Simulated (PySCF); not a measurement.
**C2H3I (vinyl iodide) at TPSS/def2-SVP (core potential)**

Aim: the energy change on altering one bond length of C2H3I (vinyl iodide) at TPSS/def2-SVP (core potential), from 2 runs. 

The calculation is run with PySCF 2.14.0.

4 further runs of the same task are left out: 4 set aside as unsound or not needed. Runs told in other sessions of the task aren't counted.

## 1. The system as given

C2H3I has 6 atoms, charge 0, and is taken as a singlet. SMILES: `C=CI`. The coordinates come from a GFN2-xTB relaxation.

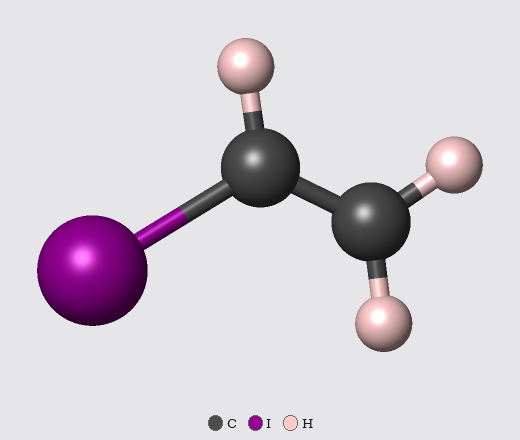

Viewed from a chosen angle; carbon dark grey, iodine purple, hydrogen pink.

## 2. The energy at TPSS/def2-SVP (core potential)

File input.py:

```python
from pyscf import gto, dft

mol = gto.Mole()
mol.atom = [
    ('C', (-0.623630, 0.074510, -0.453950)),
    ('C', (0.367050, 0.159830, 0.405510)),
    ('I', (1.855940, -1.318090, 0.606980)),
    ('H', (-0.746580, -0.761190, -1.121300)),
    ('H', (-1.360720, 0.858360, -0.517770)),
    ('H', (0.507930, 0.986570, 1.080530)),
]
mol.charge = 0
mol.basis = 'def2-svp'
mol.max_memory = 1860
mol.ecp = {'I': 'def2-svp'}
mol.verbose = 3
mol.build()

mf = dft.RKS(mol, xc='tpss')
mf.conv_tol = 1e-10
mf.grids.level = 5
mf.kernel()
if not mf.converged:
    mf = mf.newton().run(mf.mo_coeff, mf.mo_occ)

e_final = mf.e_tot
print('E(%s) = %.9f' % ('TPSS', e_final))
```

The run is started by

```sh
$ OMP_NUM_THREADS=1 python input.py
```

What it wrote:

```text
converged SCF energy = -375.531465597463
E(TPSS) = -375.531465597
```

It took 25 s on 1 thread of Arm Neoverse V1, shared host; peak memory 0.36 GiB.

## 3. The distorted shape, same level

File geometry.xyz:

```xyz
6

C     -1.814719     1.256824    -0.615123
C     -0.824039     1.342144     0.244337
I      1.855940    -1.318090     0.606980
H     -1.937669     0.421124    -1.282473
H     -2.551809     2.040674    -0.678943
H     -0.683159     2.168884     0.919357
```

File job.py:

```python
from pyscf import gto, dft

molecule = gto.M(
    atom='geometry.xyz',
    ecp={'I': 'def2-svp'},
    basis='def2-svp',
    spin=0,
    charge=0,
    max_memory=1860,
    verbose=4,
)

mf = dft.RKS(molecule, xc='tpss')
mf.conv_tol = 1e-10
mf.grids.level = 5
mf.kernel()
if not mf.converged:
    mf = mf.newton().run(mf.mo_coeff, mf.mo_occ)

energy = mf.e_tot
print('E = %.10f Eh' % energy)
```

The run is started by

```sh
$ OMP_NUM_THREADS=1 python job.py
```

What it wrote:

```text
PySCF version 2.14.0

[INPUT] num. atoms = 6
[INPUT] num. electrons = 40
[INPUT] charge = 0
[INPUT] spin (= nelec alpha-beta = 2S) = 0
[INPUT] symmetry False subgroup None
[INPUT] Mole.unit = angstrom
[INPUT] Symbol           X                Y                Z      unit          X                Y                Z       unit  Magmom
[INPUT]  1 C     -1.814719000000   1.256824000000  -0.615123000000 AA   -3.429321903045   2.375053146780  -1.162414002921 Bohr   0.0
[INPUT]  2 C     -0.824039000000   1.342144000000   0.244337000000 AA   -1.557208025960   2.536284579728   0.461730012098 Bohr   0.0
[INPUT]  3 I      1.855940000000  -1.318090000000   0.606980000000 AA    3.507218303625  -2.490829107528   1.147025963089 Bohr   0.0
[INPUT]  4 H     -1.937669000000   0.421124000000  -1.282473000000 AA   -3.661663730060   0.795809024481  -2.423522732149 Bohr   0.0
[INPUT]  5 H     -2.551809000000   2.040674000000  -0.678943000000 AA   -4.822220132200   3.856314969521  -1.283016324191 Bohr   0.0
[INPUT]  6 H     -0.683159000000   2.168884000000   0.919357000000 AA   -1.290983409532   4.098596755951   1.737332940702 Bohr   0.0

nuclear repulsion = 74.8303109306202
number of shells = 31
number of NR pGTOs = 130
number of NR cGTOs = 69
basis = def2-svp
ecp = {'I': 'def2-svp'}

******** <class 'pyscf.dft.rks.RKS'> ********
method = RKS
initial guess = minao
damping factor = 0
level_shift factor = 0
DIIS = <class 'pyscf.scf.diis.CDIIS'>
diis_start_cycle = 1
diis_space = 8
diis_damp = 0
SCF conv_tol = 1e-10
SCF conv_tol_grad = None
SCF max_cycles = 50
direct_scf = True
direct_scf_tol = 1e-13
XC library pyscf.dft.libxc version 7.0.0
    S. Lehtola, C. Steigemann, M. J.T. Oliveira, and M. A.L. Marques.,  SoftwareX 7, 1–5 (2018)
XC functionals = tpss
    J. Tao, J. P. Perdew, V. N. Staroverov, and G. E. Scuseria.,  Phys. Rev. Lett. 91, 146401 (2003)
    J. Tao, J. P. Perdew, V. N. Staroverov, and G. E. Scuseria.,  Phys. Rev. Lett. 91, 146401 (2003)
radial grids:
    Treutler-Ahlrichs [JCP 102, 346 (1995); DOI:10.1063/1.469408] (M4) radial grids

becke partition: Becke, JCP 88, 2547 (1988); DOI:10.1063/1.454033
pruning grids: <function nwchem_prune>
grids dens level: 5
symmetrized grids: False
atomic radii adjust function: <function treutler_atomic_radii_adjust>
small_rho_cutoff = 0
Set gradient conv threshold to 1e-05
Initial guess from minao.
tot grids = 203400
init E= -344.59352800726
  HOMO = -0.53518325214179  LUMO = -0.496310328293657  gap/eV = 1.05779
cycle= 1 E= -373.657663304615  delta_E= -29.1  |g|= 3.16  |ddm|= 8.49
  HOMO = -0.0401641904576575  LUMO = -0.0296494962695082  gap/eV = 0.28612
cycle= 2 E= -366.938836063065  delta_E= 6.72  |g|= 3.79  |ddm|= 15.6
  HOMO = 0.0310553216927385  LUMO = 0.0887408646260071  gap/eV = 1.56970
cycle= 3 E= -371.00242026371  delta_E= -4.06  |g|= 2.33  |ddm|= 24.3
  HOMO = -0.254391913589947  LUMO = -0.23877353589298  gap/eV = 0.42500
cycle= 4 E= -375.210217231345  delta_E= -4.21  |g|= 0.732  |ddm|= 19.6
  HOMO = -0.186936939267311  LUMO = -0.184065444420865  gap/eV = 0.07814
cycle= 5 E= -375.377350678671  delta_E= -0.167  |g|= 0.338  |ddm|= 1.06

WARN: HOMO -0.212974591031883 == LUMO -0.212670715211884

cycle= 6 E= -374.854149221617  delta_E= 0.523  |g|=  0.9  |ddm|=  2.4
  HOMO = -0.230061318210338  LUMO = -0.201243958155457  gap/eV = 0.78416
cycle= 7 E= -375.337386574799  delta_E= -0.483  |g|= 0.318  |ddm|= 2.32

WARN: HOMO -0.205677611220217 == LUMO -0.204688556126082

cycle= 8 E= -374.960158689087  delta_E= 0.377  |g|= 0.65  |ddm|= 2.32

WARN: HOMO -0.205865417267585 == LUMO -0.205677953657003

cycle= 9 E= -375.32663906489  delta_E= -0.366  |g|= 0.403  |ddm|= 2.28
  HOMO = -0.21253816762383  LUMO = -0.210113099955875  gap/eV = 0.06599
cycle= 10 E= -375.37209588614  delta_E= -0.0455  |g|= 0.269  |ddm|= 1.26
  HOMO = -0.215569986599417  LUMO = -0.2105769047475  gap/eV = 0.13587
cycle= 11 E= -375.413806447082  delta_E= -0.0417  |g|= 0.0252  |ddm|= 1.05
  HOMO = -0.215896738987482  LUMO = -0.211772718959341  gap/eV = 0.11222
cycle= 12 E= -375.412152883247  delta_E= 0.00165  |g|= 0.0408  |ddm|= 0.589
  HOMO = -0.216236852968336  LUMO = -0.211843752047174  gap/eV = 0.11954
cycle= 13 E= -375.414041447035  delta_E= -0.00189  |g|= 0.0148  |ddm|= 0.553
  HOMO = -0.216078670481421  LUMO = -0.211952531120129  gap/eV = 0.11228
cycle= 14 E= -375.414216314153  delta_E= -0.000175  |g|= 0.013  |ddm|= 0.155
  HOMO = -0.216094888245348  LUMO = -0.212182989480697  gap/eV = 0.10645
cycle= 15 E= -375.414235336783  delta_E= -1.9e-05  |g|= 0.0114  |ddm|= 0.0137
  HOMO = -0.215887872062566  LUMO = -0.212143353570551  gap/eV = 0.10189
cycle= 16 E= -375.414291016411  delta_E= -5.57e-05  |g|= 0.00546  |ddm|= 0.011
  HOMO = -0.215806314593853  LUMO = -0.212386510327422  gap/eV = 0.09306
cycle= 17 E= -375.414300680548  delta_E= -9.66e-06  |g|= 0.00302  |ddm|= 0.00756
  HOMO = -0.215774436168382  LUMO = -0.212437920611005  gap/eV = 0.09079
cycle= 18 E= -375.414305743013  delta_E= -5.06e-06  |g|= 0.000137  |ddm|= 0.00862
  HOMO = -0.215773200059437  LUMO = -0.212433919894092  gap/eV = 0.09087
cycle= 19 E= -375.414305468172  delta_E= 2.75e-07  |g|= 0.000321  |ddm|= 0.00805
  HOMO = -0.21577403577536  LUMO = -0.212433822176627  gap/eV = 0.09089
cycle= 20 E= -375.41430578646  delta_E= -3.18e-07  |g|= 9.06e-05  |ddm|= 0.00632
  HOMO = -0.215769502443145  LUMO = -0.212431547698108  gap/eV = 0.09083
cycle= 21 E= -375.41430579219  delta_E= -5.73e-09  |g|= 5.65e-06  |ddm|= 0.000366
  HOMO = -0.215769884151311  LUMO = -0.212432074791107  gap/eV = 0.09083
cycle= 22 E= -375.414305792199  delta_E= -9.09e-12  |g|= 2.67e-06  |ddm|= 7.39e-05
  HOMO = -0.21576932620832  LUMO = -0.21243224330076  gap/eV = 0.09081
Extra cycle  E= -375.414305791519  delta_E= 6.8e-10  |g|= 2.68e-05  |ddm|= 0.000246
converged SCF energy = -375.414305791519
E = -375.4143057915 Eh
```

It took 38 s on 1 thread of Arm Neoverse V1, shared host; peak memory 0.36 GiB.

## 4. Results

At TPSS/def2-SVP (core potential):

| quantity | value |
| --- | --- |
| first shape: total energy | -375.53147 Eh |
| first shape: dipole moment | 1.24 D |
| first shape: HOMO energy | -6.00 eV |
| first shape: LUMO energy | -1.39 eV |
| first shape: HOMO–LUMO gap | 4.61 eV |
| distorted shape: total energy | -375.41431 Eh |
| distorted shape: dipole moment | 4.69 D |
| distorted shape: HOMO energy | -5.87 eV |
| distorted shape: LUMO energy | -5.78 eV |
| distorted shape: HOMO–LUMO gap | 0.09 eV |
| energy change with the C2–I3 bond stretched from 2.108 to 3.794 Å | 3.188 eV |

One bond (distorted shape) is far stretched, which a spin-restricted single reference describes badly; a broken-symmetry solution may lie lower. With the C2–I3 bond stretched from 2.108 to 3.794 Å the energy rises by 3.19 eV (74 kcal/mol). The first shape isn't relaxed at this level, so the change isn't measured from a minimum. A restricted reference can't describe the breaking bond well at this length. Mulliken charges (first shape) run from -0.21 on C2 to +0.08 on H6; they depend strongly on the basis.
